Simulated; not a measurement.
**H_F (0) in a 128-atom cell of LiF (Fm-3m)**

Wanted: the geometry of H_F at charge 0 in LiF (Fm-3m), and the states that it brings. We take a cell of 128 host atoms with 1 F taken out and 1 H put in.

Program: an electronic-structure code. Level of theory: plane-wave PAW DFT, LDA; relaxation and single points of a defect supercell. Results are calculated unless marked as measured.

### Step 1. The structure

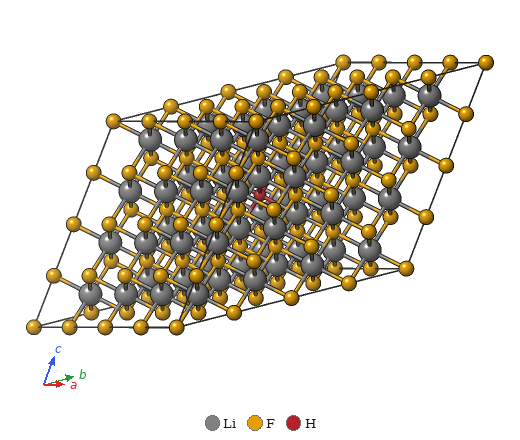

The starting structure, seen slightly off an axis (lithium grey, fluorine orange, hydrogen red). Bonds to atoms that aren't drawn are left out. Some periodic images of atoms are drawn too.

The cell holds 128 atoms: 64 Li, 63 F and 1 H. Its edges and angles: a = 11.056 Å, b = 11.056 Å, c = 11.056 Å, α = 60.0°, β = 60.0°, γ = 60.0°. It derives from LiF (space group Fm-3m). Nearest the centre at fractional (0.375, 0.625, 0.375): H52 at 0.00 Å, Li59 at 1.95 Å, Li53 at 1.95 Å, Li91 at 1.95 Å, Li83 at 1.95 Å, Li85 at 1.95 Å, Li61 at 1.95 Å, F28 at 2.76 Å.

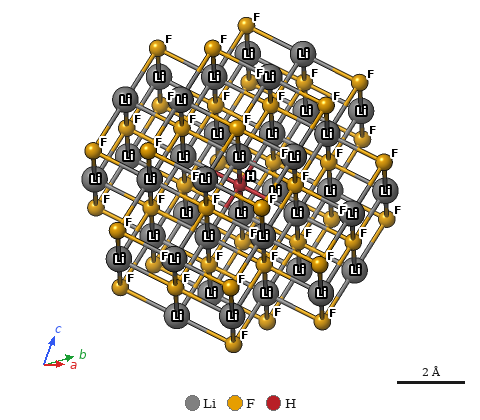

The atoms within 5 Å of the centre.

Known beforehand: the electronic dielectric constant, 2.09, and the static one, 9.00, computed on the host (DFPT, PBEsol, on the r2SCAN cell), and a cell off the functional's own equilibrium shifts the ionic part.

The cell's shortest repeat is 11.1 Å.

### Step 2. Geometry, LDA

Random displacements of about 0.05 Å break the site symmetry at the start, so that the relaxation can reach a distorted minimum if there is one. Forces are taken at the zone centre alone.

The input, q0.relax_smeared/input.yaml:

```yaml
crystal:
  lattice:
    - [0.0, 1.95444212, 1.95444212]
    - [1.95444212, 0.0, 1.95444212]
    - [1.95444212, 1.95444212, 0.0]
  atoms:
    - { symbol: Li, position: [0.0, 0.0, 0.0] }
    - { symbol: F, position: [0.5, 0.5, 0.5] }
  supercell: [4, 4, 4]
  defects: [{ substitution: { at: 51, symbol: H } }]
basis:
  ecutwfc: 420
  xc_grid: 2
hamiltonian:
  xc: lda
kpoints:
  mp_grid: { grid: [1, 1, 1] }
scf:
  occupations: { method: fermi_dirac, width: 0.01 }
  max_iter: 80
output:
  forces: true
  charged_corrections: { epsilon: 2.09, static_epsilon: 9.0 }
relax:
  f_tol: 0.01
  max_steps: 80
  random_displacement: { amplitude: 0.05, seed: 7 }
checkpoint:
  write: "../q0.relax_smeared.run"
  compress: false
  write_wavefunctions: true
  write_every: 100000
```

The run is started by

```
> dft run input.yaml --threads 4 --pin off --max-ram 14131MiB --backend cpu --events-out ev --progress --plain --runs-dir out
```

Numbers of over 12 decimals in the logs are rounded to 6 here.

Output:

```text
[... repeated set-up lines and file paths are left out, and long positions are rounded to six places ...]
Engine: dft, aarch64-unknown-linux-gnu
Pseudopotentials: kind: paw
Pseudopotential: Li, paw, valence charge 3, recommended cutoff 420 eV (normal), Li.paw
Pseudopotential: F, paw, valence charge 7, recommended cutoff 420 eV (normal), F.paw
Pseudopotential: H, paw, valence charge 1, recommended cutoff 420 eV (normal), H.paw
Functional definition: SPW92
  exchange = slater_x
  correlation = pw_c
Crystal: 128 atoms, lattice volume = 955.605 Å³
Basis set: ecut = 420 eV, 18643 PW (Γ), exchange–correlation on 150×150×150 points (8 copies of the dense FFT grid, shifted against one another)
Bands: 445, of which v1, the nominal top of the filled ones, is band 317 counted from 1 (316 counted from 0)
Symmetry: 1 space group operations
k-points: 1
Non-local potential: Li, projectors of the file, l = 0: 3, l = 1: 2, l = 2: 1
Non-local potential: F, projectors of the file, l = 0: 2, l = 1: 2, l = 2: 1
Non-local potential: H, projectors of the file, l = 0: 2, l = 1: 1
PAW form: soft (Blöchl's): semilocal exchange-correlation on the pseudo side does not see the compensation charge
PAW frozen core: F, regenerated for the run's functional, and the local potential with it (the file was generated under x = pbe(κ = 0.804, μ = 0.219515), c = pbe(β = 0.066725))
PAW one-centre angular grid: Li, 110 points (default); XC on 64 Gauss nodes
PAW one-centre angular grid: F, 110 points (default); XC on 64 Gauss nodes
PAW one-centre angular grid: H, 110 points (default); XC on 64 Gauss nodes
Initial density: superposition of atomic densities (neutral atoms: chi_scale 0, normalization atom), corrected by the library's trained network
Initial wavefunctions: pseudopotential atomic-orbital guess
Functional: x = slater, c = lda
SCF iter   1: F=—  HF=-63136.225490 eV  |F-HF|=—  |Δ(HF+E_count)|=         —  Δρ=2.28e-2  dr2=3.30e0  ethr=1.77e-3  ⟨swp⟩=6.0  Hψ=1866  notcnv=0  defer=65
preconditioner: auto → Resta (q_TF=auto, 2.548 Å⁻¹)  ε∞=2.8  [insulator: Δε(μ)=7.502 eV  Ē_g=20.326 eV  σ=0.010 eV  W_gap=1.00  n_scr=282 (ndim 8)  ℏωp=27.0 eV  f_vac=0.000  D(μ)=0.00/eV (n_scr^D=0)  ε∞_Penn≈2.8]
SCF iter   2: F=—  HF=-63134.973064 eV  |F-HF|=—  |Δ(HF+E_count)|=    1.25e0  Δρ=5.60e-3  dr2=8.14e-2  ethr=5.21e-4  ⟨swp⟩=2.0  Hψ=653  notcnv=0  defer=124
SCF iter   3: F=—  HF=-63134.905554 eV  |F-HF|=—  |Δ(HF+E_count)|=   6.75e-2  Δρ=2.28e-3  dr2=2.32e-2  ethr=1.28e-5  ⟨swp⟩=2.0  Hψ=642  notcnv=0  defer=124
SCF iter   4: F=—  HF=-63134.892953 eV  |F-HF|=—  |Δ(HF+E_count)|=   1.26e-2  Δρ=3.62e-4  dr2=8.41e-4  ethr=3.65e-6  ⟨swp⟩=2.0  Hψ=642  notcnv=0  defer=124
SCF iter   5: F=—  HF=-63134.894834 eV  |F-HF|=—  |Δ(HF+E_count)|=   1.88e-3  Δρ=2.01e-4  dr2=2.00e-4  ethr=1.33e-7  ⟨swp⟩=2.0  Hψ=574  notcnv=0  defer=124
SCF iter   6: F=—  HF=-63134.894776 eV  |F-HF|=—  |Δ(HF+E_count)|=   5.79e-5  Δρ=3.78e-5  dr2=6.31e-6  ethr=3.15e-8  ⟨swp⟩=2.0  Hψ=573  notcnv=0  defer=124
SCF iter   7: F=-63134.894776 eV  HF=-63134.894776 eV  |F-HF|=1.97e-7  |Δ(HF+E_count)|=   4.80e-8  Δρ=7.73e-6  dr2=3.06e-7  ethr=3.94e-10  ⟨swp⟩=3.0  Hψ=1083  notcnv=0
SCF 1 converged in 7 iterations: F = -63134.894776 eV  dr2 = 3.06e-7
  greatest PAW one-centre occupation: 1.000 electrons in one spin orbital (limit 2), on the Li atom at site 24 (counted from 0), in its partial waves of l = 0
relax step   1: F+E_penalty+E_count = -63134.89477573 eV  Δ(F+E_penalty+E_count) = +0.000e0 eV  max|allowed force component| = 5.289e-1 eV/Å  Δτ_max = 0.0000 Å  (7 SCF iters, dr2 threshold 2.50e-6 eV, accepted)
[... the SCF cycles and remarks between the steps are left out from here to the last step ...]
relax step   2: F+E_penalty+E_count = -63135.38813121 eV  Δ(F+E_penalty+E_count) = -4.934e-1 eV  max|allowed force component| = 3.165e-1 eV/Å  Δτ_max = 0.0826 Å  (5 SCF iters, dr2 threshold 1.75e-5 eV, accepted)
relax step   3: F+E_penalty+E_count = -63135.83655753 eV  Δ(F+E_penalty+E_count) = -4.484e-1 eV  max|allowed force component| = 1.076e-2 eV/Å  Δτ_max = 0.0478 Å  (6 SCF iters, dr2 threshold 6.26e-6 eV, accepted)
relax step   4: F+E_penalty+E_count = -63135.83656069 eV  Δ(F+E_penalty+E_count) = -3.155e-6 eV  max|allowed force component| = 1.075e-2 eV/Å  Δτ_max = 0.0000 Å  (3 SCF iters, accepted)
SCF iter   1: F=—  HF=-63135.835179 eV  |F-HF|=—  |Δ(HF+E_count)|=         —  Δρ=2.81e-4  dr2=3.50e-4  ethr=6.64e-7  ⟨swp⟩=4.0  Hψ=959  notcnv=0  defer=124
SCF iter   2: F=—  HF=-63135.835158 eV  |F-HF|=—  |Δ(HF+E_count)|=   2.12e-5  Δρ=1.49e-4  dr2=1.11e-4  ethr=5.52e-8  ⟨swp⟩=1.0  Hψ=512  notcnv=0  defer=124
SCF iter   3: F=—  HF=-63135.835137 eV  |F-HF|=—  |Δ(HF+E_count)|=   2.13e-5  Δρ=2.82e-5  dr2=4.40e-6  ethr=1.75e-8  ⟨swp⟩=2.0  Hψ=578  notcnv=0  defer=124
SCF iter   4: F=—  HF=-63135.836976 eV  |F-HF|=—  |Δ(HF+E_count)|=   1.84e-3  Δρ=8.51e-6  dr2=3.23e-7  ethr=6.93e-10  ⟨swp⟩=2.0  Hψ=574  notcnv=0  defer=124
SCF iter   5: F=-63135.836976 eV  HF=-63135.836976 eV  |F-HF|=2.91e-11  |Δ(HF+E_count)|=   3.57e-8  Δρ=1.62e-6  dr2=1.34e-8  ethr=1.58e-11  ⟨swp⟩=3.0  Hψ=1025  notcnv=0
SCF 5 converged in 5 iterations: F = -63135.836976 eV  dr2 = 1.34e-8
relax step   5: F+E_penalty+E_count = -63135.83697623 eV  Δ(F+E_penalty+E_count) = -4.155e-4 eV  max|allowed force component| = 4.426e-4 eV/Å  Δτ_max = 0.0029 Å  (5 SCF iters, accepted)
NSCF: frozen V_eff on 1 k-points
the band table was solved once a step of the walk had ended and its energy, with any forces and stress, was formed, with the checks that follow a solve (1873 applications of the Hamiltonian). They found nothing against the state; [...]
SCF converged after 5 iterations
Free energy (F): -63135.836976 eV
Harris-Foulkes:  -63135.836976 eV  (|F-HF|=2.91e-11)
Internal energy: -63135.836976 eV  (E = F + TS)
E sigma→0 (E₀):  -63135.836976 eV
Fermi energy:    7.339034 eV
--- Per-component energies (eV) ---
  E_band       = -7173.631982
  E_kinetic    = 14516.015067
  E_local      = -39181.924363  (includes V_loc(G=0)·N_el)
  E_nonlocal   = 2681.854762
  E_hartree    = 13584.147077
  E_xc         = -5688.216610
  E_vxc        = -7371.691094  (∫ρ·V_xc dr)
  E_paw        = -13023.109853  (= ΣΔE_a)
  E_vpaw       = -4986.314717  (= ΣTr[D̂ρ^β])
  E_aug_tail   = 0.129444  (compensation charges beyond the density's cutoff)
  E_ewald      = -36031.867360
  E_core_change = 7.134858  (= ΣΔE_core)
  E_smearing   = -0.000000  (= −TS)
  E_closure    = -0.000000  (closes the sum)
  Σ components = -63135.836976   (vs F -63135.836976, Δ=0.00e0)
--- Forces (eV/Å), atoms counted from 1 ---
  atom   1  Li     0.00008762     0.00006883     0.00000488
  atom   2  F     -0.00014935     0.00007990     0.00013750
  [... 43 atoms left out ...]
  atom  46  F      0.00017922     0.00040432    -0.00001806
  [... 5 atoms left out ...]
  atom  52  H      0.00006463     0.00009596     0.00014374
  atom  53  Li    -0.00007171    -0.00007445    -0.00028488
  atom  54  F      0.00014955     0.00004407    -0.00015878
  [... 4 atoms left out ...]
  atom  59  Li     0.00000372     0.00000854     0.00007245
  [... 1 atom left out ...]
  atom  61  Li     0.00037814     0.00002712     0.00000634
  [... 21 atoms left out ...]
  atom  83  Li    -0.00026975     0.00004228    -0.00011564
  atom  84  F      0.00004907     0.00044258     0.00005224
  atom  85  Li     0.00007895     0.00015589    -0.00006259
  [... 5 atoms left out ...]
  atom  91  Li     0.00004292    -0.00004994     0.00024979
  [... 37 atoms left out ...]
  max |Σ_I F_I| component: 1.33e-5 eV/Å
--- Band table (eV) ---
  k-point 0: bands = ["-38.2585", "-38.2107", "-38.2106", "-38.2106", [... 437 left out ...] "19.6363", "19.6439", "19.6599", "19.6599"]
--- Relaxed structure (5 steps of the walk, 5 accepted, 0 SCFs on fresh bases) ---
  F+E_penalty+E_count = -63135.83697623 eV   max|allowed force component| = 4.426e-4 eV/Å
  atoms:
    - { symbol: Li, position: [-6.67516011232571e-5, 0.000131, 1.657545394719431e-5] }
    - { symbol: F, position: [0.124939, 0.125109, 0.125037] }
    [... 43 atoms left out ...]
    - { symbol: F, position: [0.374953, 0.374960, 0.625190] }
    [... 5 atoms left out ...]
    - { symbol: H, position: [0.374953, 0.625103, 0.375047] }
    - { symbol: Li, position: [0.249346, 0.499501, 0.500654] }
    - { symbol: F, position: [0.374962, 0.625105, 0.625195] }
    [... 4 atoms left out ...]
    - { symbol: Li, position: [0.249339, 0.750718, 0.249435] }
    [... 1 atom left out ...]
    - { symbol: Li, position: [0.249353, 0.750710, 0.500649] }
    [... 21 atoms left out ...]
    - { symbol: Li, position: [0.500561, 0.499501, 0.249441] }
    - { symbol: F, position: [0.625103, 0.625107, 0.375045] }
    - { symbol: Li, position: [0.500568, 0.499497, 0.500654] }
    [... 5 atoms left out ...]
    - { symbol: Li, position: [0.500563, 0.750714, 0.249441] }
    [... 37 atoms left out ...]
```

Wall time 50 s (4 threads of Arm Neoverse V1, shared host); peak memory 1.5 GiB; 3.1 min of CPU time.

Step by step:

| step | energy less that of the first step (eV) | largest force component (eV/Å) |
| --- | --- | --- |
| 1 | 0.0000 | 0.5289 |
| 2 | -0.4934 | 0.3165 |
| 3 | -0.9418 | 0.0108 |
| 4 | -0.9418 | 0.0108 |
| 5 | -0.9422 | 0.0004 |

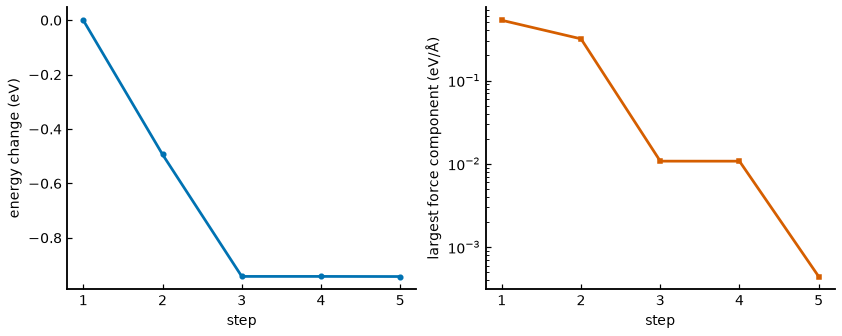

Energy and largest force along the relaxation.

The largest force component ends at 0.0004 eV/Å, within the tolerance of 0.01 eV/Å. The energy fell by 0.94 eV, counted from the randomly displaced start.

Neighbours of H52 at the end:

| atom | distance (Å) |
| --- | --- |
| Li83 | 1.964 |
| Li53 | 1.964 |
| Li61 | 1.964 |
| Li91 | 1.964 |
| Li85 | 1.964 |
| Li59 | 1.964 |
| F50 | 2.766 |
| F46 | 2.766 |
| F22 | 2.766 |
| F20 | 2.766 |
| F76 | 2.766 |
| F28 | 2.766 |
| F44 | 2.766 |
| F60 | 2.766 |
| F82 | 2.766 |
| F58 | 2.766 |

### Step 3. Single point on the relaxed structure

This run also reports how far each state near the gap is spread.

The input, q0.point/input.yaml:

```yaml
crystal:
  checkpoint: "../q0.relax_smeared.run"
  host: checkpoint
basis:
  ecutwfc: 420
  xc_grid: 2
hamiltonian:
  xc: lda
kpoints:
  mp_grid: { grid: [1, 1, 1] }
scf:
  occupations: { method: fermi_dirac, width: 0.01 }
  max_iter: 80
output:
  forces: true
  eigenvalues: true
  charged_corrections:
    epsilon: 2.09
    static_epsilon: 9.0
    defect_position: [0.375, 0.625, 0.375]
  eigenstates: { localisation: true }
  populations: true
  band_densities: [{ bands: [v1, v1] }, { bands: [c1, c1] }]
  write_density: true
  write_potential: true
  volumetric_format: npy
  elf: true
checkpoint:
  write: "../q0.point.run"
  compress: false
  write_wavefunctions: false
  write_every: 100000
```

Output:

```text
[...]
Warning: at least one further symmetry operation maps every atom of the structure, as the run holds it, onto an atom to within 1.73e-5 (fractional), and is not used: to satisfy it, and what else the atoms miss by up to 2.00e-5, twice [...]
crystal.checkpoint: the structure is that of <dir>, a `relax` run, at its step 5: its result, under lda at a charge of 0 e; 128 atoms read, 0 with a starting moment; no density is read with it (checkpoint.read); crystal.structure_sha256 for this input is
[...]
Crystal: 128 atoms, lattice volume = 955.605 Å³
Basis set: ecut = 420 eV, 18643 PW (Γ), exchange–correlation on 150×150×150 points (8 copies of the dense FFT grid, shifted against one another)
Bands: 445, of which v1, the nominal top of the filled ones, is band 317 counted from 1 (316 counted from 0)
Symmetry: 1 space group operations
[...]
k-points: 1
[...]
SCF iter   1: F=—  HF=-63137.165317 eV  |F-HF|=—  |Δ(HF+E_count)|=         —  Δρ=2.27e-2  dr2=3.29e0  ethr=1.77e-3  ⟨swp⟩=6.0  Hψ=1856  notcnv=0  defer=43
[...]
SCF iter   7: F=-63135.836976 eV  HF=-63135.836976 eV  |F-HF|=4.40e-9  |Δ(HF+E_count)|=   1.33e-7  Δρ=3.95e-6  dr2=9.12e-8  ethr=1.58e-11  ⟨swp⟩=27.0  Hψ=4451  notcnv=0
SCF 1 converged in 7 iterations: F = -63135.836976 eV  dr2 = 9.12e-8
[...]
SCF converged after 7 iterations
Free energy (F): -63135.836976 eV
[...]
Internal energy: -63135.836976 eV  (E = F + TS)
E sigma→0 (E₀):  -63135.836976 eV
Fermi energy:    7.339123 eV
[...]
--- Forces (eV/Å), atoms counted from 1 ---
  atom   1  Li     0.00008559     0.00007120     0.00000223
  atom   2  F     -0.00015095     0.00008118     0.00013753
  [... 41 atoms left out ...]
  atom  44  F     -0.00009729    -0.00003442    -0.00000104
  [... 5 atoms left out ...]
  atom  50  F     -0.00021240    -0.00020975     0.00018348
  [... 1 atom left out ...]
  atom  52  H      0.00007014     0.00009773     0.00014395
  atom  53  Li    -0.00007009    -0.00007487    -0.00028694
  [... 5 atoms left out ...]
  atom  59  Li     0.00000597     0.00000329     0.00007477
  [... 1 atom left out ...]
  atom  61  Li     0.00037932     0.00002630     0.00001024
  [... 14 atoms left out ...]
  atom  76  F     -0.00024191     0.00015195    -0.00003445
  [... 6 atoms left out ...]
  atom  83  Li    -0.00027327     0.00004062    -0.00011438
  [... 1 atom left out ...]
  atom  85  Li     0.00007894     0.00015961    -0.00006347
  [... 5 atoms left out ...]
  atom  91  Li     0.00004206    -0.00004891     0.00025281
  [... 37 atoms left out ...]
  max |Σ_I F_I| component: 4.26e-6 eV/Å
--- Band table (eV) ---
[...]
--- Löwdin populations: 128 sites ---
  site symbol       q [e]
     0     Li      2.2251
     1      F      7.7106
  [... 41 atoms left out ...]
    43      F      7.7125
  [... 5 atoms left out ...]
    49      F      7.7125
  [... 1 atom left out ...]
    51      H      1.5695
    52     Li      2.2461
  [... 5 atoms left out ...]
    58     Li      2.2461
  [... 1 atom left out ...]
    60     Li      2.2461
  [... 14 atoms left out ...]
    75      F      7.7125
  [... 6 atoms left out ...]
    82     Li      2.2461
  [... 1 atom left out ...]
    84     Li      2.2461
  [... 5 atoms left out ...]
    90     Li      2.2461
  [... 37 atoms left out ...]
  spilling = 0.006479 (of n_electrons = 634.000000)
--- Band densities, each state counted as filled ---
  window                                       electrons  max residual (eV)  cut levels
  bands: [v1, v1]                               2.000000             2.3e-9           0
  bands: [c1, c1]                               2.000000             6.4e-5           0
```

Wall time 22 s (4 threads); peak memory 1.4 GiB; 81 s of CPU time.

(Part 1 of 2 ends here.)

[Logs are printed without paths, hosts, clocks, repeated set-up lines and the standing remarks that a program may print on its own settings, such as how far it seeks lower states.]

[Hosts, paths, dates, database ids (printed as entryN), source tags and the programs' standing remarks are cut or masked in the printed files.]

[A defect's name tells the site on which it was built; relaxed atoms can leave that site.]

[For some hosts the program warned that the k-mesh of the response run may be too coarse for force constants and the static dielectric constant; such warnings are not shown here.]
